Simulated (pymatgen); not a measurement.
# MoP: X-ray powder diffraction

MoP is hexagonal, space group P6̄m2 (No. 187). The X-ray powder pattern was calculated from the crystal structure from 5° to 90° for Co Kα radiation (1.7903 Å) (kinematic theory, neutral, spherical atoms, the atoms at rest). Lines under 2 % of the strongest are left out.

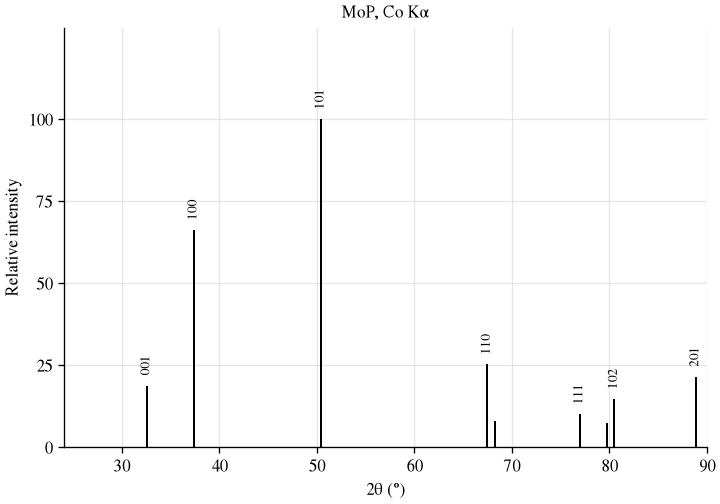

**Which spacing of lattice planes gives the strongest line?** d = λ / (2 sin θ) = 1.7903 / (2 × sin 25.220°) = 2.101 Å; the planes are (101).

**Where would the line at 67.48° stand with Cr Kα radiation (2.291 Å)?** The spacing stays at 1.611 Å, so sin θ = 2.291 / (2 × 1.611) = 0.7106 and 2θ = 90.6°.

**(100) stands at 37.41° and (001) at 32.58°. What are a and c of this hexagonal cell?** (100) gives a = d√(4(h² + hk + k²)/3) = 2.791 × 1.155 = 3.22 Å; (001) gives c = d = 3.191 Å.

Run time: 2.4 s on 1 thread of Arm Neoverse N1, shared host (pymatgen, X-ray powder pattern, MoP).
